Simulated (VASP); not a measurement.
**How PAW data sets and precision settings change a VASP run on SnSe**

Aim: find what the PAW data sets and precision settings change for SnSe, and what they cost. The series runs use r2SCAN. The PAW data sets tried: minimal 64: Sn Se; recommended 64: Sn_d Se; recommended 54: Sn_d Se; gw 64: Sn_d_GW Se_GW. The precision settings tried: PREC = Low; PREC = Medium; PREC = Normal; PREC = Single; PREC = Accurate; LREAL = Auto; ADDGRID = .TRUE.; LASPH = .TRUE.. The start is a cell from a database of measured crystal structures.

Program: VASP 6.6.1. Level of theory: r2SCAN; plane waves and PAW (Sn, Se), in the first sound run; inputs show where later runs differ. Results are calculated unless marked as measured.

### 1. The structure

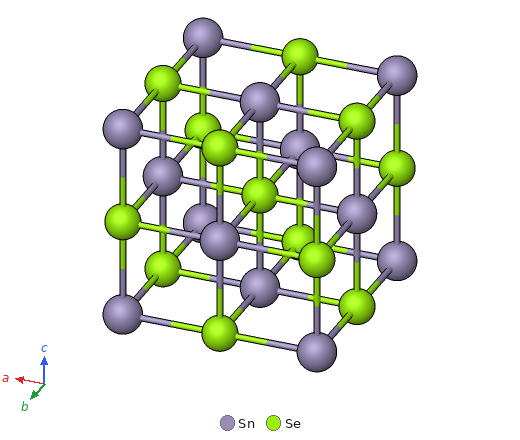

The cell as given, from a free direction (tin purple, selenium green). This picture shows the conventional cell, with its axes. Some periodic images of atoms are drawn too.

### 2. PAW data sets: minimal 64: Sn Se

Data sets differ in which electrons are valence and how hard the partial waves are. r2SCAN adds the kinetic-energy density, costs more than a GGA and is run with LASPH.

File INCAR:

```
SYSTEM = SnSe
PREC = Accurate
ENCUT = 400
EDIFF = 1E-06
NELM = 100
ISMEAR = -1
SIGMA = 0.05
LREAL = .FALSE.
ALGO = Normal
METAGGA = R2SCAN
LASPH = .TRUE.
NBANDS = 11
LORBIT = 11
LWAVE = .FALSE.
LCHARG = .FALSE.
KPAR = 2
ISIF = 2
```

File POSCAR:

```
SnSe
1.0
    0.0000000000      3.0100000000      3.0100000000
    3.0100000000      0.0000000000      3.0100000000
    3.0100000000      3.0100000000      0.0000000000
Sn Se
1 1
Direct
    0.0000000000      0.0000000000      0.0000000000
    0.5000000000      0.5000000000      0.5000000000
```

File KPOINTS:

```
Automatic mesh
0
Gamma
6 6 6
0 0 0
```

The projector-augmented-wave data sets are Sn and Se (PBE family, release 64).

Run with:

```bash
mpirun -np 2 vasp_std
```

What it wrote:

```text
[banner, memory and clock lines left out]
running    2 mpi-ranks, on    1 nodes
 distrk:  each k-point on    1 cores,    2 groups
 distr:  one band on    1 cores,    1 groups

 POSCAR found type information on POSCAR SnSe
 POSCAR found :  2 types and       2 ions
|                                                                             |
|               ----> ADVICE to this user running VASP <----                  |
|                                                                             |
|     You enforced a specific xc type in the INCAR file but a different       |
|     [... a line on the potential file left out ...]
|     I HOPE YOU KNOW WHAT YOU ARE DOING!                                     |
|                                                                             |

 LDA part: xc-table for (None), standard interpolation
 POSCAR, INCAR and KPOINTS ok, starting setup
 FFT: planning ... GRIDC
 FFT: planning ... GRID_SOFT
 FFT: planning ... GRID
 WAVECAR not read
 entering main loop
       N       E                     dE             d eps       ncg     rms          rms(c)
DAV:   1    -0.101825030319E+02   -0.10183E+02   -0.34344E+03   352   0.588E+02
DAV:   2    -0.402715189623E+02   -0.30089E+02   -0.29329E+02   502   0.105E+02
DAV:   3    -0.415825052272E+02   -0.13110E+01   -0.13088E+01   440   0.228E+01
DAV:   4    -0.415887303321E+02   -0.62251E-02   -0.62248E-02   420   0.194E+00
DAV:   5    -0.415887631658E+02   -0.32834E-04   -0.32833E-04   420   0.138E-01    0.350E+00
DAV:   6    -0.398843276032E+02    0.17044E+01   -0.10681E+00   355   0.513E+00    0.237E+00
DAV:   7    -0.399047931832E+02   -0.20466E-01   -0.10992E-01   428   0.178E+00    0.110E+00
DAV:   8    -0.399124044876E+02   -0.76113E-02   -0.74226E-03   391   0.619E-01    0.109E-01
DAV:   9    -0.399129472700E+02   -0.54278E-03   -0.49088E-04   426   0.169E-01    0.814E-02
DAV:  10    -0.399130181798E+02   -0.70910E-04   -0.11241E-04   400   0.848E-02    0.206E-02
DAV:  11    -0.399130185864E+02   -0.40660E-06   -0.18960E-06   396   0.810E-03
   1 F= -.39913019E+02 E0= -.39912907E+02  d E =-.222581E-03
```

Elapsed: 19 s, on 2 MPI ranks of Intel Xeon Platinum 8488C (Sapphire Rapids), shared host; peak memory 0.32 GiB; 36 s of CPU time.

Lines that name or quote the potential files are left out of all logs, and their timing lines are given in words.

Parts of OUTCAR (step 2):

```text
ion  position               nearest neighbor table
   1  0.000  0.000  0.000-   2 3.01   2 3.01   2 3.01   2 3.01   2 3.01   2 3.01
   2  0.500  0.500  0.500-   1 3.01   1 3.01   1 3.01   1 3.01   1 3.01   1 3.01

  LATTYP: Found a face centered cubic cell.
 ALAT       =     6.0200000000

 Subroutine GETGRP returns: Found 48 space group operations
 (whereof 48 operations were pure point group operations)

The static configuration has the point symmetry O_h .

 Found     16 irreducible k-points:

   k-points           NKPTS =     16   k-points in BZ     NKDIM =     16   number of bands    NBANDS=     11

   dimension x,y,z NGX =    28 NGY =   28 NGZ =   28
   dimension x,y,z NGXF=    56 NGYF=   56 NGZF=   56

   ENCUT  =  400.0 eV  29.40 Ry    5.42 a.u.   6.94  6.94  6.94*2*pi/ulx,y,z

   NELECT =      10.0000    total number of electrons

 k-points in reciprocal lattice and weights: Automatic mesh
   0.00000000  0.00000000  0.00000000       0.005
   0.16666667  0.00000000  0.00000000       0.037
   0.33333333  0.00000000  0.00000000       0.037
   0.50000000  0.00000000  0.00000000       0.019
   0.16666667  0.16666667  0.00000000       0.028
   0.33333333  0.16666667  0.00000000       0.111
   0.50000000  0.16666667  0.00000000       0.111
  -0.33333333  0.16666667  0.00000000       0.111
  -0.16666667  0.16666667  0.00000000       0.056
[...]
-0.33333333  0.33333333  0.16666667       0.111
  -0.33333333  0.50000000  0.16666667       0.056

 average (electrostatic) potential at core
       1 -49.3806       2 -58.6273

 E-fermi :   4.5629

 k-point     1 :       0.0000    0.0000    0.0000
  band No.  band energies     occupation
      1     -10.3974      2.00000
      2      -0.9280      2.00000
      3       1.6943      2.00000
      4       1.6943      2.00000
      5       1.6943      2.00000
      6       8.6911      0.00000
      7       8.6911      0.00000
      8       8.6911      0.00000
      9      10.3769      0.00000
     10      10.3769      0.00000
    ...

 k-point     2 :       0.1667    0.0000    0.0000
  band No.  band energies     occupation
      1     -10.1976      2.00000
      2      -2.0100      2.00000
      3       1.7346      2.00000
      4       1.7346      2.00000
      5       2.5691      2.00000
      6       7.3696      0.00000
      7       7.5114      0.00000
      8       7.5114      0.00000
      9      10.4012      0.00000
     10      11.0183      0.00000
    ...

 k-point     3 :       0.3333    0.0000    0.0000
  band No.  band energies     occupation
      1      -9.7197      2.00000
      2      -3.5493      2.00000
      3       1.8596      2.00000
      4       1.8596      2.00000
      5       3.6435      2.00000
      6       5.7406      0.00000
      7       6.0587      0.00000
      8       6.0587      0.00000
      9      11.3181      0.00000
     10      12.6970      0.00000
    ...

  Total       -0.2520529     -0.2520529     -0.2520529     -0.0000000      0.0000000     -0.0000000
  in kB       -7.4041085     -7.4041085     -7.4041085     -0.0000000      0.0000000     -0.0000000
  external PRESSURE =      -7.4041085 kB  Pullay stress =       0.0000000 kB

  energy-cutoff  :      400.00
  volume of cell :       54.54
      direct lattice vectors                 reciprocal lattice vectors
     0.000000000  3.010000000  3.010000000    -0.166112957  0.166112957  0.166112957
     3.010000000  0.000000000  3.010000000     0.166112957 -0.166112957  0.166112957
     3.010000000  3.010000000  0.000000000     0.166112957  0.166112957 -0.166112957

 POSITION                                       TOTAL-FORCE (eV/Angst)
 -----------------------------------------------------------------------------------
      0.00000      0.00000      0.00000        -0.000000     -0.000000      0.000000
      3.01000      3.01000      3.01000         0.000000      0.000000     -0.000000
 -----------------------------------------------------------------------------------
    total drift:                                0.000000      0.000000      0.000000

  FREE ENERGIE OF THE ION-ELECTRON SYSTEM (eV)
  ---------------------------------------------------
  free  energy   TOTEN  =       -39.9130185864 eV

  energy  without entropy=      -39.9127960054  energy(sigma->0) =      -39.91290730

 total charge
# of ion       s       p       d       tot
------------------------------------------
    1        1.599   0.956   0.122   2.677
    2        1.476   2.339   0.026   3.842
--------------------------------------------------
tot          3.075   3.295   0.149   6.519

[... 3 further parts left out ...]
```

The gap is read on the k-mesh alone, so it is an upper bound where the band edges lie off the mesh. Spin-orbit coupling is off here; with elements this heavy it splits and shifts levels by tenths of an eV or more. The PAW data sets were made with PBE, which is usual practice but a small mismatch for other functionals. The data set Sn keeps the semicore shell frozen, which is cheaper and a little less accurate.

This step gave:

```yaml
scf_cycles: 11
electrons: 10
bands: 11
irreducible_k_points: 16
symmetry_operations: 48
free_energy_toten: -39.91 eV
energy_at_zero_smearing: -39.91 eV
fermi_energy: 4.563 eV
pressure: -0.7404 GPa
metallic: no
valence_top_at_k: 0.5, 0, 0
conduction_bottom_at_k: 0.5, 0, 0
least_direct_gap_at_k: 0.5, 0, 0
gap_on_the_k_mesh: 0.4509 eV
least_direct_gap_on_the_k_mesh: 0.4509 eV
```

The series starts at -19.9565 eV an atom and -0.74 GPa, after 11 cycles in 19 s.

### 3. PAW data sets: recommended 64: Sn d Se

This step: r2SCAN; plane waves and PAW (Sn_d, Se) (VASP 6.6.1).

INCAR: that of step 2 with these lines changed.

```diff
@@ -11,3 +11,3 @@
 LASPH = .TRUE.
-NBANDS = 11
+NBANDS = 16
 LORBIT = 11
```

POSCAR is that of step 2.

KPOINTS is that of step 2.

Potentials, in the order of the species: Sn_d and Se (PBE family, release 64).

Run with:

```bash
mpirun -np 2 vasp_std
```

What it wrote:

```text
[banner, memory and clock lines left out]
running    2 mpi-ranks, on    1 nodes
[...]
[... a notice as in an earlier step ...]

 LDA part: xc-table for (None), standard interpolation
 POSCAR, INCAR and KPOINTS ok, starting setup
[...]
entering main loop
       N       E                     dE             d eps       ncg     rms          rms(c)
DAV:   1     0.861988483804E+02    0.86199E+02   -0.87314E+03   520   0.133E+03
DAV:   2    -0.332567244442E+02   -0.11946E+03   -0.11656E+03   576   0.327E+02
DAV:   3    -0.431352024694E+02   -0.98785E+01   -0.98582E+01   632   0.894E+01
DAV:   4    -0.433443023296E+02   -0.20910E+00   -0.20907E+00   632   0.147E+01
[...]
DAV:  11    -0.398885455639E+02   -0.39411E-04   -0.73609E-05   648   0.746E-02    0.178E-02
DAV:  12    -0.398885426977E+02    0.28662E-05   -0.23407E-05   664   0.687E-02    0.291E-03
DAV:  13    -0.398885424883E+02    0.20938E-06   -0.59463E-07   400   0.953E-03
   1 F= -.39888542E+02 E0= -.39888434E+02  d E =-.217907E-03
```

It took 22 s on 2 MPI ranks; peak memory 0.3 GiB; 41 s of CPU time.

Parts of OUTCAR (step 3):

```text
  Total       -0.1561367     -0.1561367     -0.1561367     -0.0000000      0.0000000      0.0000000
  in kB       -4.5865494     -4.5865494     -4.5865494     -0.0000000      0.0000000      0.0000000
  external PRESSURE =      -4.5865494 kB  Pullay stress =       0.0000000 kB

 POSITION                                       TOTAL-FORCE (eV/Angst)
 -----------------------------------------------------------------------------------
      0.00000      0.00000      0.00000         0.000000      0.000000      0.000000
      3.01000      3.01000      3.01000         0.000000      0.000000      0.000000
 -----------------------------------------------------------------------------------
    total drift:                               -0.000000      0.000000      0.000000

  FREE ENERGIE OF THE ION-ELECTRON SYSTEM (eV)
  ---------------------------------------------------
  free  energy   TOTEN  =       -39.8885424883 eV

  energy  without entropy=      -39.8883245817  energy(sigma->0) =      -39.88843354

[... 1 part as in an earlier step ...]

[... 2 further parts left out ...]
[key lines of the parts left out:]
E-fermi :   5.9281
```

With 20 valence electrons the pressure is -0.46 GPa, +0.28 GPa from the first of the series, after 13 cycles in 22 s.

### 4. PAW data sets: recommended 54: Sn d Se

INCAR is that of step 3.

POSCAR is that of step 3.

KPOINTS is that of step 3.

The projector-augmented-wave data sets are Sn_d and Se (PBE family, release 54).

Run with:

```bash
mpirun -np 2 vasp_std
```

What it wrote:

```text
[... set-up lines as in an earlier step ...]
 entering main loop
       N       E                     dE             d eps       ncg     rms          rms(c)
[... 13 cycles as in an earlier step ...]
   1 F= -.39888542E+02 E0= -.39888434E+02  d E =-.217907E-03
```

Elapsed: 29 s, on 2 MPI ranks; peak memory 0.3 GiB; 56 s of CPU time.

Parts of OUTCAR (step 4):

```text
[... 6 parts as in an earlier step ...]

[... 1 further part left out ...]
[key lines of the parts left out:]
E-fermi :   5.9281
```

With 20 valence electrons the pressure is -0.46 GPa, +0.28 GPa from the first of the series, after 13 cycles in 29 s.

### 5. PAW data sets: GW 64: Sn d GW Se GW

This step: r2SCAN; plane waves and PAW (Sn_d_GW, Se_GW) (VASP 6.6.1).

INCAR is that of step 4.

POSCAR is that of step 4.

KPOINTS is that of step 4.

PAW data sets: Sn_d_GW and Se_GW (PBE family, release 64).

Run with:

```bash
mpirun -np 2 vasp_std
```

What it wrote:

```text
[... set-up lines as in an earlier step ...]
 entering main loop
       N       E                     dE             d eps       ncg     rms          rms(c)
DAV:   1     0.718037705458E+02    0.71804E+02   -0.71606E+03   664   0.591E+03
DAV:   2    -0.337537190603E+02   -0.10556E+03   -0.10218E+03   840   0.747E+02
DAV:   3    -0.433658467672E+02   -0.96121E+01   -0.95940E+01   824   0.104E+02
DAV:   4    -0.435583571802E+02   -0.19251E+00   -0.19247E+00   576   0.126E+01
[...]
DAV:  11    -0.399101316304E+02    0.28346E-04   -0.24739E-05   720   0.114E-01    0.752E-03
DAV:  12    -0.399101221881E+02    0.94423E-05   -0.33678E-06   672   0.693E-02    0.107E-03
DAV:  13    -0.399101218842E+02    0.30389E-06   -0.26187E-07   408   0.149E-02
   1 F= -.39910122E+02 E0= -.39910009E+02  d E =-.226735E-03
```

Run time: 38 s. Hardware: 2 MPI ranks; peak memory 0.32 GiB; 73 s of CPU time.

OUTCAR, selected parts (step 5):

```text
  Total       -0.2067121     -0.2067121     -0.2067121      0.0000000      0.0000000     -0.0000000
  in kB       -6.0722144     -6.0722144     -6.0722144      0.0000000      0.0000000     -0.0000000
  external PRESSURE =      -6.0722144 kB  Pullay stress =       0.0000000 kB

 POSITION                                       TOTAL-FORCE (eV/Angst)
 -----------------------------------------------------------------------------------
      0.00000      0.00000      0.00000         0.000000      0.000000      0.000000
      3.01000      3.01000      3.01000         0.000000      0.000000     -0.000000
 -----------------------------------------------------------------------------------
    total drift:                               -0.000000      0.000000      0.000000

  FREE ENERGIE OF THE ION-ELECTRON SYSTEM (eV)
  ---------------------------------------------------
  free  energy   TOTEN  =       -39.9101218842 eV

  energy  without entropy=      -39.9098951492  energy(sigma->0) =      -39.91000852

[... 2 parts as in an earlier step ...]

[... 1 further part left out ...]
[key lines of the parts left out:]
E-fermi :   4.7504
```

With 20 valence electrons the pressure is -0.61 GPa, +0.13 GPa from the first of the series, after 13 cycles in 38 s.

### 6. The PAW data sets series as a table

This step: convergence of r2SCAN results with the datasets; plane waves and PAW (VASP 6.6.1).

No new run; the numbers come from the runs before.

Results of the series, by row:

| setting | status | pressure (GPa) | gap (eV) | SCF cycles | wall time (s) |
| --- | --- | --- | --- | --- | --- |
| minimal 64: Sn Se, 400 eV | converged | -0.7404 | 0.4509 | 11 | 18.6 |
| recommended 64: Sn_d Se, 400 eV | converged | -0.4587 | 0.4535 | 13 | 22 |
| recommended 54: Sn_d Se, 400 eV | converged | -0.4587 | 0.4535 | 13 | 29 |
| gw 64: Sn_d_GW Se_GW, 400 eV | converged | -0.6072 | 0.4486 | 13 | 38 |

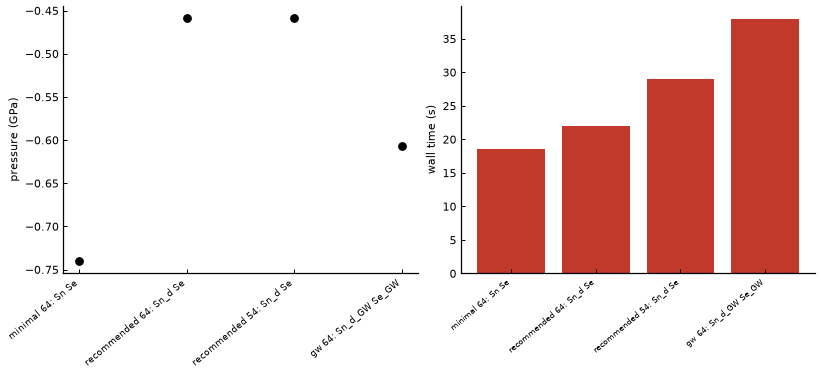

The pressure and the wall time by setting.

### 7. Precision settings: PREC = Low

This step: r2SCAN; plane waves and PAW (Sn_d, Se) (VASP 6.6.1).

PREC sets the FFT grids, and LREAL, ADDGRID and LASPH trade speed for accuracy.

INCAR: that of step 5 with these lines changed.

```diff
@@ -1,3 +1,3 @@
 SYSTEM = SnSe
-PREC = Accurate
+PREC = Low
 ENCUT = 400
```

POSCAR is that of step 5.

KPOINTS is that of step 5.

PAW data sets: Sn_d and Se (PBE family, release 64).

Run with:

```bash
mpirun -np 2 vasp_std
```

What it wrote:

```text
[... set-up lines as in an earlier step ...]
 entering main loop
       N       E                     dE             d eps       ncg     rms          rms(c)
DAV:   1     0.861998416799E+02    0.86200E+02   -0.87316E+03   520   0.133E+03
DAV:   2    -0.332570840325E+02   -0.11946E+03   -0.11656E+03   576   0.327E+02
DAV:   3    -0.431359978228E+02   -0.98789E+01   -0.98586E+01   632   0.894E+01
DAV:   4    -0.433451098509E+02   -0.20911E+00   -0.20908E+00   632   0.147E+01
DAV:   5    -0.433528001513E+02   -0.76903E-02   -0.76901E-02   752   0.248E+00    0.363E+00
DAV:   6    -0.398877347481E+02    0.34651E+01   -0.10141E+00   568   0.141E+01    0.251E+00
DAV:   7    -0.398889996571E+02   -0.12649E-02   -0.15044E-01   656   0.252E+00    0.106E+00
DAV:   8    -0.398949615081E+02   -0.59619E-02   -0.85631E-03   592   0.980E-01    0.397E-01
DAV:   9    -0.398965939376E+02   -0.16324E-02   -0.21843E-03   640   0.456E-01    0.980E-02
DAV:  10    -0.398966351066E+02   -0.41169E-04   -0.17581E-04   696   0.178E-01    0.391E-02
DAV:  11    -0.398966753504E+02   -0.40244E-04   -0.74701E-05   648   0.746E-02    0.178E-02
DAV:  12    -0.398966726122E+02    0.27382E-05   -0.23488E-05   656   0.689E-02    0.285E-03
DAV:  13    -0.398966724211E+02    0.19110E-06   -0.61229E-07   400   0.968E-03
   1 F= -.39896672E+02 E0= -.39896564E+02  d E =-.216429E-03
```

Wall time 9.8 s (2 MPI ranks); peak memory 0.22 GiB; 18 s of CPU time.

From OUTCAR (step 7):

```text
   NELECT =      20.0000    total number of electrons

 E-fermi :   5.9290

 k-point     1 :       0.0000    0.0000    0.0000
  band No.  band energies     occupation
    ...
      6      -9.0324      2.00000
      7       0.4449      2.00000
      8       3.0559      2.00000
      9       3.0559      2.00000
     10       3.0560      2.00000
     11      10.0595      0.00000
     12      10.0595      0.00000
     13      10.0619      0.00000
     14      11.7452      0.00000
     15      11.7456      0.00000
    ...

  Total       -0.0522733     -0.0522733     -0.0522733     -0.0000000      0.0000000      0.0000000
  in kB       -1.5355389     -1.5355389     -1.5355389     -0.0000000      0.0000000      0.0000000
  external PRESSURE =      -1.5355389 kB  Pullay stress =       0.0000000 kB

 POSITION                                       TOTAL-FORCE (eV/Angst)
 -----------------------------------------------------------------------------------
      0.00000      0.00000      0.00000        -0.000000     -0.000000     -0.000000
      3.01000      3.01000      3.01000         0.000000      0.000000      0.000000
 -----------------------------------------------------------------------------------
    total drift:                               -0.000000     -0.000000     -0.000000

  FREE ENERGIE OF THE ION-ELECTRON SYSTEM (eV)
  ---------------------------------------------------
  free  energy   TOTEN  =       -39.8966724211 eV

  energy  without entropy=      -39.8964559916  energy(sigma->0) =      -39.89656421

[... 7 parts as in an earlier step ...]

[... 10 further parts left out ...]
```

Numbers from this step:

- free energy (TOTEN): -39.90 eV
- energy at zero smearing: -39.90 eV
- Fermi energy: 5.929 eV
- pressure: -0.1536 GPa
- gap on the k-mesh: 0.4544 eV
- least direct gap on the k-mesh: 0.4544 eV

The series starts at -19.9483 eV an atom and -0.15 GPa, after 13 cycles in 9.8 s.

(Continued in part 2 of 2.)

[Lines on the potential files, build, host, timing and source positions are cut from VASP's logs without a mark.]

[Logs are printed without paths, hosts, clocks, repeated set-up lines and the standing remarks that a program may print on its own settings, such as how far it seeks lower states.]

[Hosts, paths, dates, database ids (printed as entryN), source tags and the programs' standing remarks are cut or masked in the printed files.]

[A measured line is paired with the nearest computed mode of its activity, which favours agreement.]

[In band tables of VASP the shares of atoms and orbitals are scaled to a sum of 1 inside the atoms' spheres.]
